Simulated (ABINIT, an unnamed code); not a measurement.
# K2LiGaF6 (Fm-3m): changed settings of a GW run in ABINIT

Aim: change inputs of a GW run on K2LiGaF6 (Fm-3m) and see what moves.

Method: PBEsol and many-body steps on it, plane waves, in ABINIT 10.8.3.

**1. The starting structure**

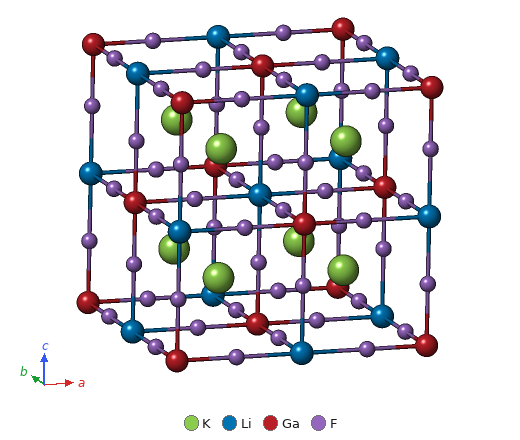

Start, viewed slightly off an axis; potassium green, lithium blue, gallium red, fluorine purple. This picture shows the conventional cell, with its axes. Some periodic images of atoms are drawn too.

The cell and positions are those that the Materials Project relaxed with its own functionals (PBE, PBE+U or r2SCAN), kept fixed.

**2. Screening, 2×2×2 mesh, 130 bands, screening to 114.3 eV**

This step: ABINIT 10.8.3; RPA screening on PBEsol, plane waves, norm-conserving pseudopotentials.

The RPA dielectric matrix is built and inverted for each q.

The input, run.abi:

```
acell 3*1.0 Angstrom
rprim 
  -0.000000000000 4.054210000000 4.054210000000
  4.054210000000 -0.000000000000 4.054210000000
  4.054210000000 4.054210000000 -0.000000000000
ntypat 4
znucl 19 3 31 9
natom 10
typat 1 1 2 3 4 4 4 4 4 4
xred 
  0.750000000000 0.750000000000 0.750000000000
  0.250000000000 0.250000000000 0.250000000000
  0.500000000000 0.500000000000 0.500000000000
  0.000000000000 0.000000000000 0.000000000000
  0.761506000000 0.238494000000 0.238494000000
  0.238494000000 0.238494000000 0.761506000000
  0.238494000000 0.761506000000 0.761506000000
  0.238494000000 0.761506000000 0.238494000000
  0.761506000000 0.238494000000 0.761506000000
  0.761506000000 0.761506000000 0.238494000000
pp_dirpath "pseudos"
pseudos "K.upf, Li.upf, Ga.upf, F.upf"
ecut 45
ngkpt 2 2 2
nshiftk 1
shiftk 0 0 0
kptopt 1
chksymbreak 0
istwfk *1
occopt 1
irdwfk 1
optdriver 3
nband 130
ecuteps 4.2
inclvkb 2
awtr 1
symchi 1
indata_prefix "in"
outdata_prefix "out"
tmpdata_prefix "tmp"
```

Started as:

```sh
$ OMP_NUM_THREADS=1 mpirun -n 4 abinit run.abi > log
```

The log of the run:

```text
.Version 10.8.3 of ABINIT. v10.8.2 released Aug 2026.

 Symmetries : space group Fm -3 m (#225); Bravais cF (face-center cubic)
[... echo of the input left out ...]
== DATASET  1 ==================================================================
-   mpi_nproc: 4, omp_nthreads: 1 (-1 if OMP is not activated)

--- !DatasetInfo
iteration_state: {dtset: 1, }
dimensions: {natom: 10, nkpt: 3, mband: 130, nsppol: 1, nspinor: 1, nspden: 1, mpw: 12986, }
cutoff_energies: {ecut:  45.0, pawecutdg:  -1.0, }
electrons: {nelect:   8.40000000E+01, charge:   0.00000000E+00, occopt:   1.00000000E+00, tsmear:   1.00000000E-02, }

 SCREENING: Calculation of the susceptibility and dielectric matrices

 Based on a program developped by R.W. Godby, V. Olevano, G. Onida, and L. Reining.
 Incorporated in ABINIT by V. Olevano, G.-M. Rignanese, and M. Torrent.
.Using double precision arithmetic ; gwpc =  8

[... cell and pseudopotentials left out ...]
--------------------------------------------------------------------------------

 ==== K-mesh for the wavefunctions ====
 Number of points in the irreducible wedge :     3
[... list of points left out ...]
 Together with 48 symmetry operations and time-reversal symmetry
 yields     8 points in the full Brillouin Zone.

 ==== Q-mesh for the screening function ====
 Number of points in the irreducible wedge :     3
[... list of points left out ...]
 Together with 48 symmetry operations and time-reversal symmetry
 yields     8 points in the full Brillouin Zone.

 setmesh: FFT mesh size selected  =    45x   45x   45
          total number of points  =        91125

 vcoul_init : cutoff-mode = AUXILIARY_FUNCTION
 q-points for optical limit:   1
     1)      0.000010    0.000020    0.000030

- screening: taking advantage of time-reversal symmetry
- Maximum band index for partially occupied states nbvw = 42
- Remaining bands to be divided among processors   nbcw = 88
- Number of bands treated by each node ~22

 Number of electrons calculated from density =   84.0000; Expected =   84.0000
 average of density, n =  0.093397
 r_s =    1.3673
 omega_plasma =   29.4797 [eV]

 calculating chi0 at frequencies [eV] :
  1    0.000000E+00    0.000000E+00
  2    0.000000E+00    2.947967E+01

--------------------------------------------------------------------------------
  q-point number  1        q = ( 0.000000, 0.000000, 0.000000) [r.l.u.]
--------------------------------------------------------------------------------
[... chi0 elements left out ...]
 For q-point:  0.000010 0.000020 0.000030
  dielectric constant =   2.0873
  dielectric constant without local fields =   2.2601

  Average fulfillment of the sum rule on Im[epsilon] for q-point    1 :     32.37  [%]
[... wings left out ...]
  q-point number  2        q = ( 0.500000, 0.000000, 0.000000) [r.l.u.]
--------------------------------------------------------------------------------
[... chi0 elements left out ...]
  Average fulfillment of the sum rule on Im[epsilon] for q-point    2 :     36.95  [%]

 [... 1 further q-points ...]
```

Run time: 56 s. Hardware: 4 MPI ranks of Intel Xeon Platinum 8375C at 2.90GHz (Ice Lake), shared host; peak memory 2.3 GiB; 3.7 min of CPU time.

Numbers from this step:

| Item | Value |
| --- | --- |
| ε∞ with local fields, on this mesh, along the program's q direction | 2.087 |
| the same without local fields | 2.260 |
| plasma frequency | 29.48 eV |
| plane waves in the screening matrix | 339 |

Local fields lower ε∞ by 8 %. On a Γ-centred mesh this coarse the value itself is usually too large, while a short band sum pulls it down.

**3. Base**

The self-energy is evaluated for the states that the input lists, and the levels follow from it, in one-shot runs by the linearised quasiparticle equation.

This step: G0W0 on PBEsol, plane waves, norm-conserving pseudopotentials.

Edit run.abi of step 2 so:

```diff
@@ -31,8 +31,15 @@
 irdwfk 1
-optdriver 3
+optdriver 4
 nband 130
+gwcalctyp 0
+ecutsigx 45
+symsigma 1
+nkptgw 1
+kptgw 
+  0.0000000000 0.0000000000 0.0000000000
+bdgw 
+  40 46
 ecuteps 4.2
-inclvkb 2
-awtr 1
-symchi 1
+irdscr 1
+ppmodel 1
 indata_prefix "in"
```

The log of the run:

```text
.Version 10.8.3 of ABINIT. v10.8.2 released Aug 2026.

 Symmetries : space group Fm -3 m (#225); Bravais cF (face-center cubic)
[... echo of the input left out ...]
== DATASET  1 ==================================================================
-   mpi_nproc: 4, omp_nthreads: 1 (-1 if OMP is not activated)

--- !DatasetInfo
iteration_state: {dtset: 1, }
dimensions: {natom: 10, nkpt: 3, mband: 130, nsppol: 1, nspinor: 1, nspden: 1, mpw: 12986, }
cutoff_energies: {ecut:  45.0, pawecutdg:  -1.0, }
electrons: {nelect:   8.40000000E+01, charge:   0.00000000E+00, occopt:   1.00000000E+00, tsmear:   1.00000000E-02, }

 SIGMA: Calculation of the GW corrections

 Based on a program developped by R.W. Godby, V. Olevano, G. Onida, and L. Reining.
 Incorporated in ABINIT by V. Olevano, G.-M. Rignanese, and M. Torrent.
.Using double precision arithmetic ; gwpc =  8

[... cell and pseudopotentials left out ...]
--------------------------------------------------------------------------------

 ==== K-mesh for the wavefunctions ====
 Number of points in the irreducible wedge :     3
[... list of points left out ...]
 Together with 48 symmetry operations and time-reversal symmetry
 yields     8 points in the full Brillouin Zone.

 ==== Q-mesh for screening function ====
 Number of points in the irreducible wedge :     3
[... list of points left out ...]
 Together with 48 symmetry operations and time-reversal symmetry
 yields     8 points in the full Brillouin Zone.

 vcoul_init : cutoff-mode = AUXILIARY_FUNCTION
 q-points for optical limit:   1
     1)      0.000010    0.000020    0.000030
 setmesh: FFT mesh size selected  =    72x   72x   72
          total number of points  =       373248

 Number of electrons calculated from density =   84.0000; Expected =   84.0000
 average of density, n =  0.093397
 r_s =    1.3673
 omega_plasma =   29.4797 [eV]

 === KS Band Gaps ===
  >>>> For spin  1
   Minimum direct gap =   6.0157 [eV], located at k-point      :   0.0000  0.0000  0.0000
   Fundamental gap    =   6.0157 [eV], Top of valence bands at :   0.0000  0.0000  0.0000
                                       Bottom of conduction at :   0.0000  0.0000  0.0000
 SIGMA fundamental parameters:
 PLASMON POLE MODEL  1
 number of plane-waves for SigmaX                12939
 number of plane-waves for SigmaC and W            339
 number of plane-waves for wavefunctions         12939
 number of bands                                   130
 number of independent spin polarizations            1
 number of spinorial components                      1
 number of k-points in IBZ                           3
 number of q-points in IBZ                           3
 number of symmetry operations                      48
 number of k-points in BZ                            8
 number of q-points in BZ                            8
 number of frequencies for dSigma/dE                 9
 frequency step for dSigma/dE [eV]                0.25
 number of omega for Sigma on real axis              0
 max omega for Sigma on real axis  [eV]           0.00
 zcut for avoiding poles [eV]                     0.10

 EPSILON^-1 parameters (SCR file):
 dimension of the eps^-1 matrix on file            339
 dimension of the eps^-1 matrix used               339
 number of plane-waves for wavefunctions         12939
 number of bands                                   130
 number of q-points in IBZ                           3
 number of frequencies                               2
 number of real frequencies                          1
 number of imag frequencies                          1

 matrix elements of self-energy operator (all in [eV])

 Perturbative Calculation

--- !SelfEnergy_ee
iteration_state: {dtset: 1, }
kpoint     : [   0.000,    0.000,    0.000, ]
spin       : 1
KS_gap     :    6.016
QP_gap     :   10.145
Delta_QP_KS:    4.129
data: !SigmaeeData |
     Band     E0 <VxcDFT>   SigX SigC(E0)      Z dSigC/dE  Sig(E)    E-E0       E
       40   0.077 -22.688 -30.160   5.262   0.816  -0.226 -24.491  -1.803  -1.726
       41   0.077 -22.688 -30.160   5.262   0.816  -0.226 -24.491  -1.803  -1.726
       42   0.077 -22.688 -30.160   5.262   0.816  -0.226 -24.491  -1.803  -1.726
       43   6.093 -14.056  -9.138  -2.289   0.885  -0.130 -11.730   2.326   8.418
       44   9.949 -11.211  -5.658  -2.600   0.895  -0.117  -8.566   2.644  12.593
       45   9.949 -11.211  -5.658  -2.600   0.895  -0.117  -8.566   2.644  12.593
       46   9.949 -11.211  -5.658  -2.600   0.895  -0.117  -8.566   2.644  12.593

== END DATASET(S) ==============================================================
================================================================================

 -outvars: echo values of variables after computation  --------
           etotal      0.0000000000E+00
            nband         130
             nkpt           3
          spgroup         225
 [... the other variables as echoed above ...]

 Calculation completed.
```

Elapsed: 11 s, on 4 MPI ranks; peak memory 2.2 GiB.

This step gave:

* G0W0 gap on the points computed: 10.14 eV
* starting gap on the mesh: 6.016 eV
* k of the valence top: 0, 0, 0
* k of the conduction bottom: 0, 0, 0
* Z at the valence top: 0.816
* Z at the conduction bottom: 0.885
* least direct G0W0 gap on the computed points: 10.14 eV

The gap on the mesh goes from 6.02 eV to 10.14 eV, a correction of +4.13 eV.

**4. Broadening of the poles**

Edit run.abi of step 3 so:

```diff
@@ -44,2 +44,3 @@
 ppmodel 1
+zcut 0.01 eV
 indata_prefix "in"
```

The log of the run:

```text
.Version 10.8.3 of ABINIT. v10.8.2 released Aug 2026.

 Symmetries : space group Fm -3 m (#225); Bravais cF (face-center cubic)
[... echo of the input left out ...]
== DATASET  1 ==================================================================
-   mpi_nproc: 4, omp_nthreads: 1 (-1 if OMP is not activated)

--- !DatasetInfo
iteration_state: {dtset: 1, }
dimensions: {natom: 10, nkpt: 3, mband: 130, nsppol: 1, nspinor: 1, nspden: 1, mpw: 12986, }
cutoff_energies: {ecut:  45.0, pawecutdg:  -1.0, }
electrons: {nelect:   8.40000000E+01, charge:   0.00000000E+00, occopt:   1.00000000E+00, tsmear:   1.00000000E-02, }

 SIGMA: Calculation of the GW corrections

 Based on a program developped by R.W. Godby, V. Olevano, G. Onida, and L. Reining.
 Incorporated in ABINIT by V. Olevano, G.-M. Rignanese, and M. Torrent.
.Using double precision arithmetic ; gwpc =  8

[... cell and pseudopotentials left out ...]
--------------------------------------------------------------------------------

 ==== K-mesh for the wavefunctions ====
 Number of points in the irreducible wedge :     3
[... list of points left out ...]
 Together with 48 symmetry operations and time-reversal symmetry
 yields     8 points in the full Brillouin Zone.

 ==== Q-mesh for screening function ====
 Number of points in the irreducible wedge :     3
[... list of points left out ...]
 Together with 48 symmetry operations and time-reversal symmetry
 yields     8 points in the full Brillouin Zone.

 vcoul_init : cutoff-mode = AUXILIARY_FUNCTION
 q-points for optical limit:   1
     1)      0.000010    0.000020    0.000030
 setmesh: FFT mesh size selected  =    72x   72x   72
          total number of points  =       373248

 Number of electrons calculated from density =   84.0000; Expected =   84.0000
[...]
number of q-points in BZ                            8
 number of frequencies for dSigma/dE                 9
 frequency step for dSigma/dE [eV]                0.25
 number of omega for Sigma on real axis              0
 max omega for Sigma on real axis  [eV]           0.00
 zcut for avoiding poles [eV]                     0.01

 EPSILON^-1 parameters (SCR file):
 dimension of the eps^-1 matrix on file            339
 dimension of the eps^-1 matrix used               339
 number of plane-waves for wavefunctions         12939
 number of bands                                   130
 number of q-points in IBZ                           3
 number of frequencies                               2
 number of real frequencies                          1
 number of imag frequencies                          1

 matrix elements of self-energy operator (all in [eV])

 Perturbative Calculation

--- !SelfEnergy_ee
iteration_state: {dtset: 1, }
kpoint     : [   0.000,    0.000,    0.000, ]
spin       : 1
KS_gap     :    6.016
QP_gap     :   10.145
Delta_QP_KS:    4.129
data: !SigmaeeData |
     Band     E0 <VxcDFT>   SigX SigC(E0)      Z dSigC/dE  Sig(E)    E-E0       E
       40   0.077 -22.688 -30.160   5.262   0.816  -0.226 -24.492  -1.804  -1.727
       41   0.077 -22.688 -30.160   5.262   0.816  -0.226 -24.492  -1.804  -1.727
       42   0.077 -22.688 -30.160   5.262   0.816  -0.226 -24.492  -1.804  -1.727
       43   6.093 -14.056  -9.138  -2.289   0.885  -0.130 -11.730   2.326   8.418
       44   9.949 -11.211  -5.658  -2.600   0.895  -0.117  -8.566   2.644  12.593
       45   9.949 -11.211  -5.658  -2.600   0.895  -0.117  -8.566   2.644  12.593
       46   9.949 -11.211  -5.658  -2.600   0.895  -0.117  -8.566   2.644  12.593

== END DATASET(S) ==============================================================
================================================================================

 -outvars: echo values of variables after computation  --------
           etotal      0.0000000000E+00
            nband         130
             nkpt           3
          spgroup         225
 [... the other variables as echoed above ...]

 Calculation completed.
```

It took 11 s on 4 MPI ranks; peak memory 2.2 GiB.

Numbers from this step:

```yaml
g0w0_gap_on_the_points_computed: 10.14 eV
starting_gap_on_the_mesh: 6.016 eV
k_of_the_valence_top: 0, 0, 0
k_of_the_conduction_bottom: 0, 0, 0
z_at_the_valence_top: 0.816
z_at_the_conduction_bottom: 0.885
least_direct_g0w0_gap_on_the_computed_points: 10.14 eV
```

Against G0W0 in ABINIT (2×2×2 mesh, 130 bands, screening to 114.3 eV, Godby-Needs plasmon pole), the gap moves by +0.001 eV.

**5. The runs together**

Times are wall times on 4 MPI ranks of Intel Xeon Platinum 8375C at 2.90GHz (Ice Lake), shared host, good to a factor of about two. A run's time includes the screening step that it read.

| run | mesh | bands | screening cutoff (eV) | DFT gap (eV) | gap on the mesh (eV) | direct (eV) | ε∞ used | time |
| --- | --- | --- | --- | --- | --- | --- | --- | --- |
| base | 2×2×2 | 130 | 114.3 | 6.016 | 10.144 | 10.144 | 2.09 | 67 s |
| broadening of the poles | 2×2×2 | 130 | 114.3 | 6.016 | 10.145 | 10.145 | 2.09 | 67 s |

**6. Outcome**

| Quantity | Value |
| --- | --- |
| base | 10.144 eV |
| broadening of the poles | 10.145 eV |
| known limits | not at the basis limit; no spin-orbit coupling; coarse k mesh |

**Reading.** Broadening of the poles: +0.001 eV against base (keys changed: zcut). Bands and cutoff are finite, so the gap is not at the basis limit. The miss can reach some tenths of an eV and take either sign; the mesh is an error of its own. In the G0W0 runs levels were corrected at 1 k point alone, so a gap called «on the mesh» is the least over those, and an edge elsewhere would be missed. The 2×2×2 mesh is coarse for this cell, which bears on the long-range parts of exchange and screening. The many-body steps are scalar-relativistic: spin-orbit coupling is not in them.

[Paths, hosts, dates, memory and timing lines, banners, echoed tables and standing remarks are left out of the program output.]

[Logs are printed without paths, hosts, clocks, repeated set-up lines and the standing remarks that a program may print on its own settings, such as how far it seeks lower states.]

[Runs of the session that timed out or met a known fault of the program may be left out.]

[Hosts, paths, dates, database ids (printed as entryN), source tags and the programs' standing remarks are cut or masked in the printed files.]

[G0W0 gaps are taken among the corrected bands and points alone; a level outside them can change the order at an edge.]

[Where the unnamed code stands beside ABINIT at settings called matched, ABINIT's density can come from a denser mesh and the files from another edition; pairs whose starting gaps differed by over 0.03 eV were left out, so agreement reads better than it is.]
